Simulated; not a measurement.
# ZnSe (Stilleite, F-43m): modes against biaxial strain in the (001) plane, part 2 of 3

Aim: how do the optical modes of ZnSe (Stilleite, F-43m) shift and split under this strain?

DFT PBE, scalar-relativistic, plane waves, PAW; PAW set soft_1.

So far. Step 3 (Tight relaxation): The forces vanish by symmetry and the pressure is 0.007 GPa, within the tolerances set. The cell now holds 23.55 Å³/atom.

### 4. Modes at rest

The modes at rest are the reference of the series, and the response to a field gives the dielectric tensor and the Born charges.

input.yaml

```yaml
crystal:
  lattice:
    - [0.0, 2.8663145182, 2.8663145182]
    - [2.8663145182, 0.0, 2.8663145182]
    - [2.8663145182, 2.8663145182, 0.0]
  atoms:
    - { symbol: Zn, position: [0.0, 0.0, 0.0] }
    - { symbol: Se, position: [0.75, 0.75, 0.75] }
kpoints:
  mp_grid: { grid: [12, 12, 12] }
hamiltonian:
  xc: pbe
  pseudopotentials: { kind: paw, paw: { folder: soft_1 } }
scf:
  occupations: { method: fixed }
output:
  eigenvalues: true
phonons:
  method: dfpt
  dielectric: true
  rigid_motions: translations
```

Launch:

```bash
$ dft run input.yaml --threads 4 --pin off --max-ram 10240MiB --backend cpu --events-out ev --progress --plain --runs-dir out
```

Numbers of over 12 decimals in the logs are rounded to 6 here.

The program printed:

```text
[...]
Crystal: 2 atoms, lattice volume = 47.098 Å³
Basis set: ecut = 420 eV, 941 PW (Γ), exchange–correlation on 60×60×60 points (8 copies of the dense FFT grid, shifted against one another)
Bands: 18, of which v1, the nominal top of the filled ones, is band 14 counted from 1 (13 counted from 0)
Symmetry: 24 space group operations
k-points: 280 of 1728 (irreducible under 4 space group operations, time reversal used)
[...]
SCF iter   1: F=—  HF=-8789.892908 eV  |F-HF|=—  |Δ(HF+E_count)|=         —  Δρ=6.11e-2  dr2=1.08e0  ethr=3.10e-3  ⟨swp⟩=4.4  Hψ=24395  notcnv=0  defer=460
[...]
SCF iter  10: F=-8789.548652 eV  HF=-8789.548652 eV  |F-HF|=0.00e0  |Δ(HF+E_count)|=  4.91e-11  Δρ=5.78e-8  dr2=1.39e-12  ethr=1.00e-12  ⟨swp⟩=8.5  Hψ=31603  notcnv=0
SCF 1 converged in 10 iterations: F = -8789.548652 eV  dr2 = 1.39e-12
[...]
NSCF: frozen V_eff on 1 k-points
DFPT response loops at Γ: preconditioner auto → none (the input reference at scf.mixing.eps_inf says where Resta's filter doesn't serve); β = 0.50; Broyden in place of MSR1
── the response to a field inside a basis, on 14×14×14 k-points: an SCF that follows is theirs, and a resumed run solves both again ──
Bands: 15, of which v1, the nominal top of the filled ones, is band 14 counted from 1 (13 counted from 0)
k-points: 280
[...]
Eigensolver: Dense (280 Hₖ)
SCF iter   1: F=—  HF=-8789.547325 eV  |F-HF|=—  |Δ(HF+E_count)|=         —  Δρ=2.28e-4  dr2=8.63e-6  ethr=1.00e-1
[...]
SCF iter   4: F=-8789.547324 eV  HF=-8789.547324 eV  |F-HF|=2.10e-8  |Δ(HF+E_count)|=   7.28e-6  Δρ=1.34e-5  dr2=4.43e-8  ethr=3.08e-8
SCF 1 converged in 4 iterations: F = -8789.547324 eV  dr2 = 4.43e-8
[...]
WARN: field response: ε∞ stands inside a basis, on 14×14×14 points; the force constants stand on the 12×12×12 k-mesh, whose period is 12.09 times the interband length at k = (0.0000, 0.0000, 0.0000), direct gap 1.150 eV, under 14: take them and everything formed from them as unconverged, and compare with a denser kpoints.mp_grid
SCF converged after 10 iterations
Free energy (F): -8789.548652 eV
[...]
Internal energy: -8789.548652 eV  (E = F + TS)
E sigma→0 (E₀):  -8789.548652 eV
Fermi energy:    6.088519 eV
[...]
--- Band table (eV; the first three rows and the last of 280) ---
  k-point 0: bands = [... 10 lower, 0.0052, 6.0885, 6.0885, 6.0885, 7.2385, 11.9063, 11.9063, 11.9063]
  k-point 1: bands = [... 10 lower, 0.0046, 5.3484, 6.0219, 6.0219, 7.8551, 11.8288, 12.0224, 12.0224]
  k-point 2: bands = [... 10 lower, 0.0038, 4.2256, 5.8513, 5.8513, 8.5173, 11.9240, 12.2913, 12.2913]
  k-point 279: bands = [... 10 lower, 0.2790, 1.5679, 3.4660, 3.5829, 11.4747, 11.5723, 12.9802, 13.8046]
--- Phonons (Γ-DFPT): 2 representative perturbations + reference, on 280 of 1728 k-points (Σ response iterations 6) ---
  k mesh reduced under 4 symmetry operations, with k and −k counted as one. Each operation leaves every solved perturbation unchanged. A smaller set is not considered because the run solves the response to a homogeneous field
  ASR residual: 2.969e-5 → 0.000e0 eV/Å²; symmetrization residual: 2.534e-6 eV/Å²
  ASR residual per site (eV/Å²): 3.87e-6 2.97e-5
  Γ frequencies (cm⁻¹): 0.00 0.00 0.00 194.64 194.64 194.64
  ε∞ (high-frequency dielectric tensor):
        7.361697    -0.000000    -0.000000
       -0.000000     7.361697     0.000000
       -0.000000     0.000000     7.361697
  ε⁰ (static dielectric tensor: ions relaxed, cell fixed):
       10.763085    -0.000000    -0.000000
       -0.000000    10.763085     0.000000
       -0.000000     0.000000    10.763085
  ε⁰ − ε∞ (ionic part):
        3.401388    -0.000000    -0.000000
       -0.000000     3.401388     0.000000
       -0.000000     0.000000     3.401388
  softest optical mode at Γ: 194.64 cm⁻¹; the repairs (sum rule, projections) moved no ω² at Γ by more than (0.41 cm⁻¹)²
  Born effective charges Z* (e; rows j = field, columns β = displacement):
    site 0:
         2.10036    0.00000   -0.00000
        -0.00000    2.10036   -0.00000
         0.00000    0.00000    2.10036
    site 1:
        -2.10036   -0.00000    0.00000
         0.00000   -2.10036    0.00000
        -0.00000   -0.00000   -2.10036
  Z* charge neutrality: 6.243e-4 e pre-enforcement
  solved inside a basis spanned on kpoints, on 14×14×14 k-points transformed towards the longest dipole: ε∞ is read to err by 2.0e-2, Z* by 1.7e-2 e (field_mesh: kpoints solves on kpoints); Z* is corrected for what the basis lacks
  optical modes at Γ without the LO–TO term, one row a degenerate level:
      ω (cm⁻¹)  modes    IR ((D/Å)²/amu)
        194.64      3             8.5365
  optical modes at Γ + LO–TO along q̂ = [1.0000, 0.0000, 0.0000]:
      ω (cm⁻¹)  modes    IR ((D/Å)²/amu)
        194.64      2             5.6910
        235.35      1             2.8455
  optical modes at Γ + LO–TO along q̂ = [0.0000, 1.0000, 0.0000]:
      ω (cm⁻¹)  modes    IR ((D/Å)²/amu)
        194.64      2             5.6910
        235.35      1             2.8455
  optical modes at Γ + LO–TO along q̂ = [0.0000, 0.0000, 1.0000]:
      ω (cm⁻¹)  modes    IR ((D/Å)²/amu)
        194.64      2             5.6910
        235.35      1             2.8455
```

Elapsed: 1.9 min, on 4 threads of AMD EPYC (Zen 3), shared host; peak memory 1.4 GiB.

This step gave:

| Property | Result |
| --- | --- |
| sum-rule residual before enforcement | 2.97e-5 eV/Å² |
| miss of the charge sum rule | 6.24e-4 e |
| estimated error of the dielectric tensor | 0.02015 |
| estimated error of the Born charges | 0.01689 e |
| point group | -43m |
| highest optical mode at the zone centre (no LO-TO term) | 194.6 cm⁻¹ |
| lowest optical zone-centre mode | 194.6 cm⁻¹ |
| mean high-frequency dielectric constant | 7.362 |
| largest Born charge (third of the trace) | 2.100 e |
| mean static dielectric constant | 10.76 |
| top of the zone-centre spectrum with the field | 235.3 cm⁻¹ |

Without the LO-TO term. Patterns of degenerate modes are one choice out of their space. The modes at Γ (shares of kinetic energy by element, %):

| mode | frequency (cm⁻¹) | symmetry | Zn % | Se % |
| --- | --- | --- | --- | --- |
| 1 | 0.0 | acoustic | 45 | 55 |
| 2 | 0.0 | acoustic | 45 | 55 |
| 3 | 0.0 | acoustic | 45 | 55 |
| 4 | 194.6 | T2 | 55 | 45 |
| 5 | 194.6 | T2 | 55 | 45 |
| 6 | 194.6 | T2 | 55 | 45 |

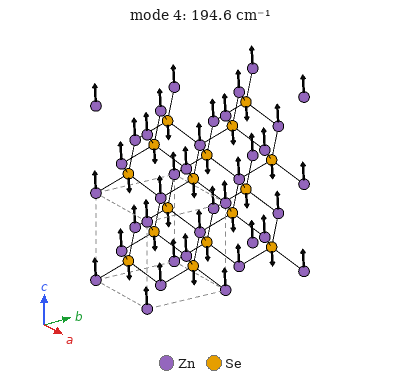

Displacement patterns of mode 4 at Γ; arrows are exaggerated. Bonds to atoms that aren't drawn are left out. 1×2×2 conventional cells are drawn. Some periodic images of atoms are drawn too.

Optical modes at the zone centre, without and with the macroscopic field of the longitudinal modes; each column is sorted by frequency, so a row need not hold one and the same mode. Modes with and without the field, by row:

```csv
rank among optical modes,no field (cm⁻¹),"q along (1, 0, 0) (cm⁻¹)"
1,194.6,194.6
2,194.6,194.6
3,194.6,235.3
```

Born charge (rows field, columns displacement) (e), principal values of the symmetric part by kind of site:

```
atom  atoms with these values    low  middle   high   mean
 Zn1                        1   2.10    2.10   2.10   2.10
 Se2                        1  -2.10   -2.10  -2.10  -2.10
```

In full for Se2:

```
-2.10  0.00  0.00
 0.00 -2.10  0.00
 0.00  0.00 -2.10
```

High-frequency dielectric tensor:

```
7.36 0.00 0.00
0.00 7.36 0.00
0.00 0.00 7.36
```

Static dielectric tensor (ions relaxed, fixed cell):

```
10.76  0.00  0.00
 0.00 10.76  0.00
 0.00  0.00 10.76
```

Transverse modes. Lines of the infrared spectrum (strongest = 100):

```csv
position (cm⁻¹),label,relative intensity
195,T2,100
```

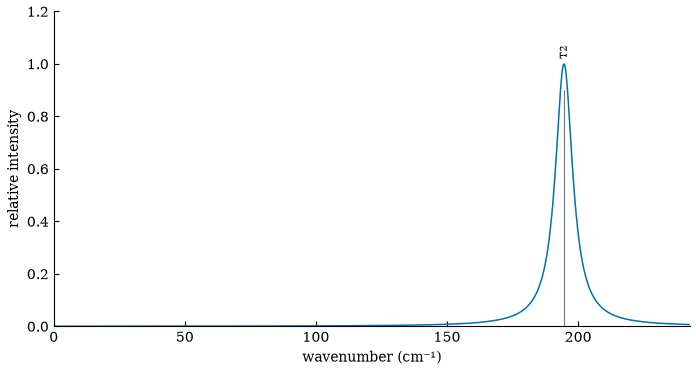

The infrared spectrum, broadened with Lorentzians of width 8 cm⁻¹; bars mark the lines.

Before it was imposed, the acoustic sum rule was missed by 3.0e-5 eV/Å² and the charge sum rule by 6.2e-4 e. Small misses are needed for a sound result but don't prove that mesh and cutoff are converged. The lowest optical mode is real, 195 cm⁻¹.

The log warns of the k mesh: “the force constants stand on the 12×12×12 k-mesh, whose period is 12.09 times the interband length at k = (0.0000, 0.0000, 0.0000), direct gap 1.150 eV, under 14: take them and everything formed from them as unconverged”. So the frequencies of this run count as unconverged too.

### 5. Relaxation of a member: biaxial strain of +4 % in the (001) plane

The cell takes a biaxial strain of +4 % in the (001) plane. The strained lengths are held, while the rest of the cell and the atoms relax.

input.yaml

```yaml
crystal:
  lattice:
    - [0.0, 2.980967099, 2.7669610972]
    - [2.980967099, 0.0, 2.7669610972]
    - [2.980967099, 2.980967099, 0.0]
  atoms:
    - { symbol: Zn, position: [0.0, 0.0, 0.0] }
    - { symbol: Se, position: [0.75, 0.75, 0.75] }
  conventional_axes: [[-1, 1, 1], [1, -1, 1], [1, 1, -1]]
kpoints:
  mp_grid: { grid: [12, 12, 12] }
hamiltonian:
  xc: pbe
  pseudopotentials: { kind: paw, paw: { folder: soft_1 } }
scf:
  occupations: { method: gaussian, width: 0.02 }
output:
  forces: true
  stress: true
  eigenvalues: true
relax:
  adjacent_minimum: "off"
  f_tol: 0.001
  max_steps: 60
  cell: { stress_tol: 0.01, fix: [a, b, gamma] }
```

The program printed:

```text
[...]
Crystal: 2 atoms, lattice volume = 49.175 Å³
Basis set: ecut = 420 eV, 949 PW (Γ), exchange–correlation on 60×60×60 points (8 copies of the dense FFT grid, shifted against one another)
Bands: 18, of which v1, the nominal top of the filled ones, is band 14 counted from 1 (13 counted from 0)
Symmetry: 8 space group operations
[...]
k-points: 163 of 1728 (time reversal used)
[...]
k-point 162: bands = [... 10 lower, -0.1075, 1.5568, 3.4689, 3.4689, 8.6309, 8.6355, 16.4330, 16.4482]
--- Relaxed structure (3 steps of the walk, 3 accepted, 1 SCFs on fresh bases) ---
[...]
cell:  # Å, volume = 48.5674 Å³
    - [0, 2.980967099, 2.732751]
    - [2.980967099, 0, 2.732751]
    - [2.980967099, 2.980967099, 0]
  atoms:
    - { symbol: Zn, position: [0, 0, 0] }
    - { symbol: Se, position: [0.75, 0.75, 0.750000] }
[key lines of the parts left out:]
SCF converged after 7 iterations
Free energy (F): -8789.516877 eV
Fermi energy:    6.278667 eV
P = ⅓ Tr σ = -1.7397 GPa (-17.397 kbar)
```

The job ended after 25 s (4 threads; peak memory 0.54 GiB).

Step by step:

```csv
step,energy less that of the first step (eV),largest force component (eV/Å),pressure (GPa),volume (Å³)
1,0.0000,0.0000,-2.30,49.18
2,-0.0014,0.0000,-1.93,48.77
3,-0.0017,0.0000,-1.74,48.57
4*,-0.0014,0.0000,-1.74,48.57
```

Relaxation steps marked * repeat the geometry before them on a plane-wave basis chosen anew for their cell, so energy and pressure can jump there.

The run keeps the 8 symmetry operations that it works with, so distortions that break them were not tested.

| conventional cell, symmetrised | before | after | change |
| --- | --- | --- | --- |
| a (Å) | 4.216 | 4.216 | +0.0 % |
| b (Å) | 4.216 | 4.216 | +0.0 % |
| c (Å) | 5.534 | 5.466 | -1.2 % |
| volume (Å³/atom) | 24.59 | 24.28 | -1.2 % |

Final coordinates:

```xyz
2
Lattice="0.0000 2.9810 2.7328 2.9810 0.0000 2.7328 2.9810 2.9810 0.0000" Properties=species:S:1:pos:R:3 pbc="T T T"
Zn    0.0000    0.0000    0.0000
Se    4.4715    4.4715    4.0991
```

This step gave:

```yaml
pressure: -1.740 GPa
gap_on_the_k_mesh: 0.8370 eV
volume_per_atom: 24.28 Å³
```

The forces vanish by symmetry.

The cell shrank by 1.2 % in volume.

### 6. Zone-centre modes of the member: biaxial strain of +4 % in the (001) plane

The zone-centre modes follow for biaxial strain of +4 % in the (001) plane, with the response to a field.

input.yaml, the sections that differ from step 5:

```yaml
crystal:
  lattice:
    - [0.0, 2.980967099, 2.7327513662]
    - [2.980967099, 0.0, 2.7327513662]
    - [2.980967099, 2.980967099, 0.0]
  atoms:
    - { symbol: Zn, position: [0.0, 0.0, 0.0] }
    - { symbol: Se, position: [0.75, 0.75, 0.75] }
scf:
  occupations: { method: fixed }
output:
  eigenvalues: true
phonons:
  method: dfpt
  dielectric: true
  rigid_motions: translations
# kpoints, hamiltonian: as in step 5
# relax: removed
```

The program printed:

```text
[...]
Crystal: 2 atoms, lattice volume = 48.567 Å³
Basis set: ecut = 420 eV, 949 PW (Γ), exchange–correlation on 60×60×60 points (8 copies of the dense FFT grid, shifted against one another)
Bands: 18, of which v1, the nominal top of the filled ones, is band 14 counted from 1 (13 counted from 0)
Symmetry: 8 space group operations
k-points: 868 of 1728 (irreducible under 1 space group operation, time reversal used)
[...]
SCF iter   1: F=—  HF=-8789.868575 eV  |F-HF|=—  |Δ(HF+E_count)|=         —  Δρ=6.07e-2  dr2=1.10e0  ethr=3.10e-3  ⟨swp⟩=4.2  Hψ=74574  notcnv=0  defer=1470
[...]
SCF iter  10: F=-8789.516877 eV  HF=-8789.516877 eV  |F-HF|=0.00e0  |Δ(HF+E_count)|=  4.73e-11  Δρ=5.53e-8  dr2=1.01e-12  ethr=1.00e-12  ⟨swp⟩=8.1  Hψ=95548  notcnv=0
SCF 1 converged in 10 iterations: F = -8789.516877 eV  dr2 = 1.01e-12
[...]
Bands: 15, of which v1, the nominal top of the filled ones, is band 14 counted from 1 (13 counted from 0)
k-points: 735
[...]
Eigensolver: Dense (735 Hₖ)
SCF iter   1: F=—  HF=-8789.516278 eV  |F-HF|=—  |Δ(HF+E_count)|=         —  Δρ=2.61e-4  dr2=1.20e-5  ethr=1.00e-1
[...]
SCF iter   4: F=-8789.516275 eV  HF=-8789.516275 eV  |F-HF|=2.88e-8  |Δ(HF+E_count)|=   9.74e-6  Δρ=1.50e-5  dr2=5.84e-8  ethr=4.29e-8
SCF 1 converged in 4 iterations: F = -8789.516275 eV  dr2 = 5.84e-8
[...]
SCF converged after 10 iterations
Free energy (F): -8789.516877 eV
[...]
Internal energy: -8789.516877 eV  (E = F + TS)
E sigma→0 (E₀):  -8789.516877 eV
Fermi energy:    5.860181 eV
[...]
--- Band table (eV; the first three rows and the last of 868) ---
  k-point 0: bands = [... 10 lower, -0.3176, 5.6054, 5.6054, 5.8602, 6.6972, 11.5327, 11.5812, 11.5812]
  k-point 1: bands = [... 10 lower, -0.3187, 4.9378, 5.5325, 5.7338, 7.3314, 11.4087, 11.6795, 11.7203]
  k-point 2: bands = [... 10 lower, -0.3209, 3.8608, 5.3458, 5.5944, 8.0038, 11.3906, 11.8802, 12.0698]
  k-point 867: bands = [... 10 lower, -0.1874, 0.8947, 4.7071, 5.1366, 8.0547, 11.7931, 12.5031, 14.0964]
[...]
k mesh reduced under 1 symmetry operation, with k and −k counted as one. Each operation leaves every solved perturbation unchanged. A smaller set is not considered because the run solves the response to a homogeneous field
  ASR residual: 3.972e-5 → 0.000e0 eV/Å²; symmetrization residual: 5.283e-6 eV/Å²
  ASR residual per site (eV/Å²): 1.05e-5 3.97e-5
  Γ frequencies (cm⁻¹): 0.00 0.00 0.00 181.16 182.65 182.65
  ε∞ (high-frequency dielectric tensor):
        7.684838    -0.000000    -0.000000
       -0.000000     7.684838     0.000000
       -0.000000     0.000000     7.414326
  ε⁰ (static dielectric tensor: ions relaxed, cell fixed):
       12.027726    -0.000000    -0.000000
       -0.000000    12.027726    -0.000000
       -0.000000    -0.000000    10.753057
  ε⁰ − ε∞ (ionic part):
        4.342888     0.000000     0.000000
        0.000000     4.342888    -0.000000
        0.000000    -0.000000     3.338731
[...]
Born effective charges Z* (e; rows j = field, columns β = displacement):
    site 0:
         2.26163    0.00000    0.00000
         0.00000    2.26163    0.00000
         0.00000    0.00000    1.96684
    site 1:
        -2.26163    0.00000    0.00000
         0.00000   -2.26163    0.00000
         0.00000    0.00000   -1.96684
  Z* charge neutrality: 8.225e-4 e pre-enforcement
[...]
optical modes at Γ without the LO–TO term, one row a degenerate level:
      ω (cm⁻¹)  modes    IR ((D/Å)²/amu)
        181.16      1             2.4952
        182.65      2             6.5984
  optical modes at Γ + LO–TO along q̂ = [1.0000, 0.0000, 0.0000]:
      ω (cm⁻¹)  modes    IR ((D/Å)²/amu)
        181.16      1             2.4952
        182.65      1             3.2992
        228.51      1             3.2992
  optical modes at Γ + LO–TO along q̂ = [0.0000, 1.0000, 0.0000]:
      ω (cm⁻¹)  modes    IR ((D/Å)²/amu)
        181.16      1             2.4952
        182.65      1             3.2992
        228.51      1             3.2992
  optical modes at Γ + LO–TO along q̂ = [0.0000, 0.0000, 1.0000]:
      ω (cm⁻¹)  modes    IR ((D/Å)²/amu)
        182.65      2             6.5984
        218.17      1             2.4952
```

It took 6 min on 4 threads; peak memory 3.5 GiB; 22 min of CPU time.

This step gave:

* sum-rule residual before enforcement: 3.97e-5 eV/Å²
* miss of the charge sum rule: 8.22e-4 e
* estimated error of the dielectric tensor: 0.02123
* estimated error of the Born charges: 0.01725 e
* point group: -42m
* highest optical mode at the zone centre (no LO-TO term): 182.7 cm⁻¹
* lowest optical zone-centre mode: 181.2 cm⁻¹
* mean high-frequency dielectric constant: 7.595
* largest Born charge (third of the trace): 2.163 e
* mean static dielectric constant: 11.60
* top of the zone-centre spectrum with the field: 228.5 cm⁻¹

Without the LO-TO term. Patterns of degenerate modes are one choice out of their space. The modes at Γ (shares of kinetic energy by element, %):

```csv
mode,frequency (cm⁻¹),symmetry,Zn %,Se %
1,0.0,acoustic,45,55
2,0.0,acoustic,45,55
3,0.0,acoustic,45,55
4,181.2,B2,55,45
5,182.7,E,55,45
6,182.7,E,55,45
```

Transverse modes. Lines of the infrared spectrum (strongest = 100):

```
position (cm⁻¹)  relative intensity
            181                  38
            183                 100
```

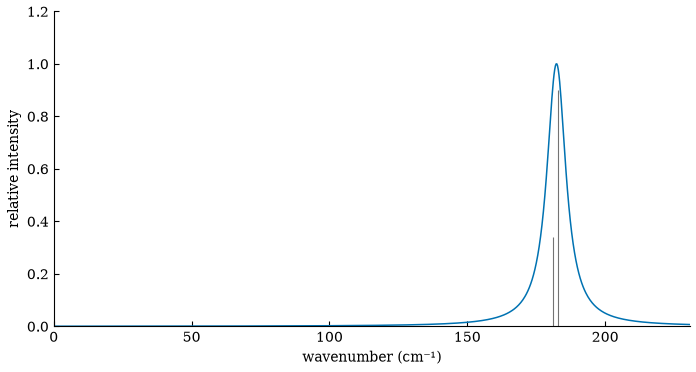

The infrared spectrum, broadened with Lorentzians of width 8 cm⁻¹; bars mark the lines.

Without the LO-TO term the lowest optical mode is real, 181 cm⁻¹, and the highest lies at 182.7 cm⁻¹.

The log warns of the k mesh: “the force constants stand on the 12×12×12 k-mesh, whose period is 11.33 times the interband length at k = (0.0000, 0.0000, 0.0000), direct gap 0.837 eV, under 14: take them and everything formed from them as unconverged”. So the frequencies of this run count as unconverged too.

(Continued in part 3 of 3.)

[Logs are printed without paths, hosts, clocks, repeated set-up lines and the standing remarks that a program may print on its own settings, such as how far it seeks lower states.]

[Hosts, paths, dates, database ids (printed as entryN), source tags and the programs' standing remarks are cut or masked in the printed files.]
